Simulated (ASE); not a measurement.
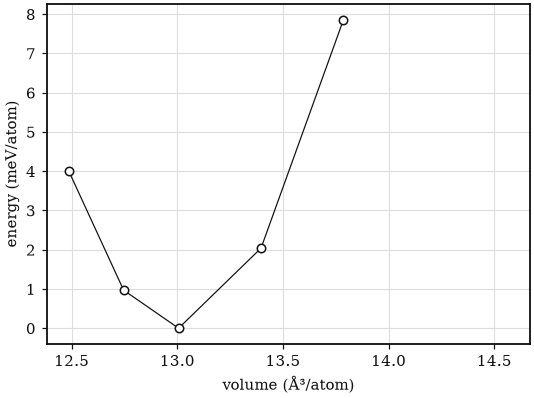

The figure shows the energy against volume for AlN, space group F-43m (No. 216).

The given structure:
```cif
data_structure
_symmetry_space_group_name_H-M 'P 1'
_symmetry_Int_Tables_number 1
_cell_length_a 4.3680
_cell_length_b 4.3680
_cell_length_c 4.3680
_cell_angle_alpha 90.000
_cell_angle_beta 90.000
_cell_angle_gamma 90.000
_cell_volume 83.34
loop_
_atom_site_label
_atom_site_type_symbol
_atom_site_fract_x
_atom_site_fract_y
_atom_site_fract_z
_atom_site_occupancy
Al1 Al 0.00000 0.00000 0.00000 1
Al2 Al 0.00000 0.50000 0.50000 1
Al3 Al 0.50000 0.00000 0.50000 1
Al4 Al 0.50000 0.50000 0.00000 1
N1 N 0.25000 0.25000 0.75000 1
N2 N 0.75000 0.75000 0.75000 1
N3 N 0.75000 0.25000 0.25000 1
N4 N 0.25000 0.75000 0.25000 1
```

Computed with ASE ASE 3.29.0: interatomic potential or force field; energies at scaled volumes of the given cell, shape and fractions fixed unless a setting frees them, counted from the fit's minimum, third-order Birch-Murnaghan fit.

```json
{"setting": "method", "value": "EMT"}
{"setting": "potentials", "value": "EMT"}
```

The points at volume 14.18 Å³/atom and 14.57 Å³/atom are left out of the plot. What values does the calculation give there?

| volume (Å³/atom) | energy (meV/atom) |
| --- | --- |
| 14.18 | 17.01 |
| 14.57 | 29.13 |

Note: EMT parameters of HCNO are rough; the method fails on this cell.

Run time: the ASE run behind this needed 0.67 s on one thread of AMD EPYC 9R45 (Zen 5). The host was shared with other jobs.
